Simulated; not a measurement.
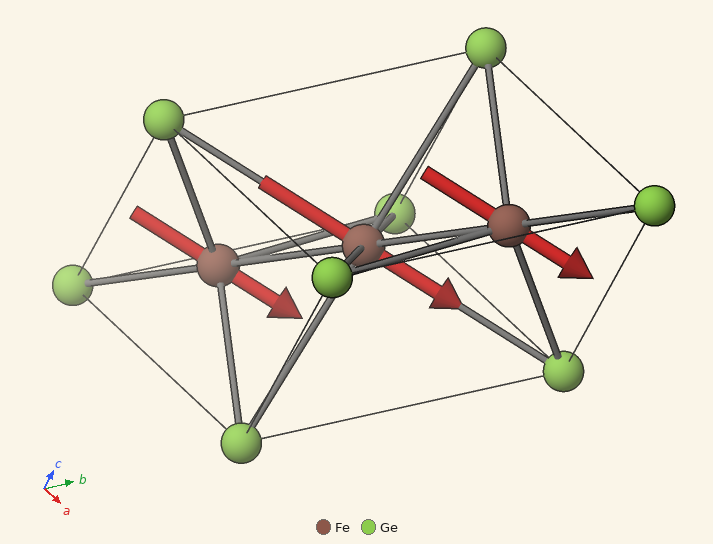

Structure drawing (ball-and-stick), viewed from a general direction. The edges of the simulation cell are marked. Arrows are the site magnetic moments above 0.25 μB; longer means larger, in their computed directions (spin part only); red points roughly along the largest moment (counted as +), blue roughly against it and purple across it.

This is the state reached for Fe3Ge. Run with an electronic-structure code, DFT PBEsol, spin-orbit coupling, plane waves, PAW and these settings: plane waves up to 420 eV, a 10×10×10 k-point grid, Gaussian smearing of 0.05 eV, spinor wavefunctions.

### What order do the moments form, and how large are they?

Ferromagnetic (within this cell). Site moments: 3 Fe +1.5 to +2.5 μB. The net spin moment of the whole cell is 5.5 μB.

The initial geometry was a structure listed in the Materials Project. Earlier steps of the study may have refined or changed the cell and positions. It went into a calculation with the program.

At this level of theory the cell isn't at rest (stretched, at -12 GPa), so its distances can differ from those at equilibrium, the more so the softer the solid, and its magnetic state may change on relaxation.

Cost: the PBEsol single point with spin-orbit coupling behind this (4 atoms in its input) took 57 s of wall time on 4 threads of Arm Neoverse V2, with a peak memory of 1.1 GiB. Launch command: `dft run input.yaml --threads 4 --pin off --max-ram 9216MiB --backend cpu --events-out ev --progress --plain --runs-dir out`. The host was shared, so the time is rough. The program was a development build.
